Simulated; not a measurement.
# Counting the atoms in a cell of LaAl

LaAl, orthorhombic, space group Cmcm (No. 63); a = 9.376 Å, b = 7.678 Å and c = 5.654 Å. Cell and atoms were relaxed with PBEsol.

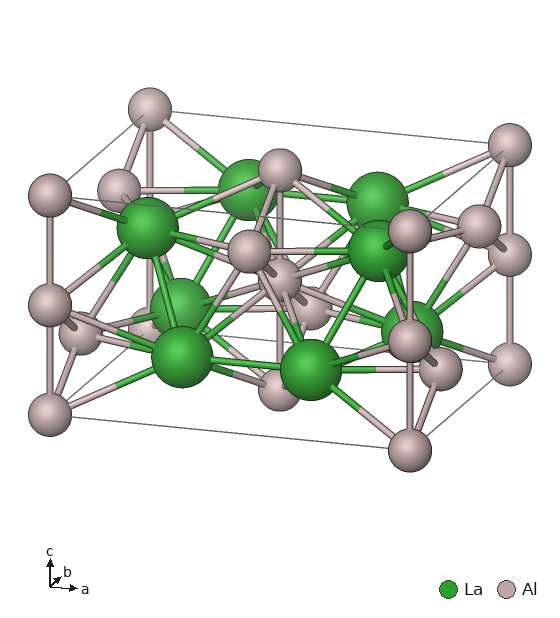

The picture shows more atoms than one cell owns: a corner is shared by eight cells, an edge by four and a face by two. That gives:

| element | place | drawn | share of each | atoms |
| --- | --- | --- | --- | --- |
| La | inside | 8 | 1 | 8 |
| Al | at a corner | 8 | 1/8 | 1 |
| Al | on an edge | 4 | 1/4 | 1 |
| Al | on a face | 6 | 1/2 | 3 |
| Al | inside | 3 | 1 | 3 |

So the cell holds 8 La and 8 Al, which is eight formula units of LaAl.

Its volume is 407.06 Å³ and the atoms in it weigh 1327.10 u, so the density is 1327.10 × 1.6605 / 407.06 = 5.41 g/cm³.

Whether LaAl takes this structure at room conditions isn't tested here.

Cost of the run (cell relaxation, PBEsol, LaAl, 8 atoms, k-mesh 8×8×8, cutoff 420 eV): 58 s of wall time on 4 threads of Intel Xeon 6975P-C (Granite Rapids), shared host.
